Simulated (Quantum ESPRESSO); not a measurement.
The system is SrO, space group Fm-3m.

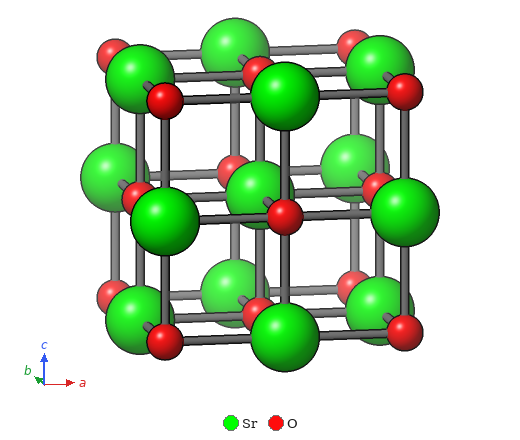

The structure (strontium green, oxygen red). Some periodic images of atoms are drawn too.

```xyz
2
Lattice="-2.5334 0.0000 2.5334 0.0000 2.5334 2.5334 -2.5334 2.5334 0.0000" Properties=species:S:1:pos:R:3 pbc="T T T"
Sr   -2.5334    2.5334    2.5334
O     0.0000    0.0000    0.0000
```

Method: DFT LDA, scalar-relativistic, plane waves, GBRV ultrasoft pseudopotentials (Quantum ESPRESSO 7.5). Run with cutoff 55 Ry, 8×8×8 k-mesh, fixed occupations, response threshold 1.00e-18, field response on, q point (0, 0, 0).

The database entry behind the starting cell differs from later determinations by our own check (about 0.5 % short), so it need not match the best structure at ambient conditions.

Question: What does the calculation give for the Born charge (rows field, columns displacement), before the sum rule?

Neutrality makes the Born charges add up to zero. The most electronegative element, O, alone carries negative charge. Mean Born charge (rows field, columns displacement), before the sum rule: Sr1 2.47, O2 -2.47 e.

Born charge (rows field, columns displacement), before the sum rule (e), principal values of the symmetric part by kind of site:

| atom | atoms with these values | low | middle | high | mean |
| --- | --- | --- | --- | --- | --- |
| Sr1 | 1 | 2.47 | 2.47 | 2.47 | 2.47 |
| O2 | 1 | -2.47 | -2.47 | -2.47 | -2.47 |

In full for O2:

```
-2.47  0.00  0.00
 0.00 -2.47  0.00
 0.00  0.00 -2.47
```

Measured cost of this study's runs, whether or not they are used above (LDA, SrO, 2 atoms, k-mesh 8×8×8, cutoff 55 Ry), all on 4 MPI ranks of Intel Xeon Platinum 8488C (Sapphire Rapids), shared host:

| program | run | wall time |
| --- | --- | --- |
| Quantum ESPRESSO's pw.x | SCF | 14 s |
| Quantum ESPRESSO's ph.x | phonons by linear response | 79 s |

Each time is that of one step. Some steps read the files of earlier runs, which need not all be listed here.

[Host names and launcher messages were left out of these logs when they were recorded.]

[Logs are printed without paths, hosts, clocks, repeated set-up lines and the standing remarks that a program may print on its own settings, such as how far it seeks lower states.]

[Hosts, paths, dates, database ids (printed as entryN), source tags and the programs' standing remarks are cut or masked in the printed files.]
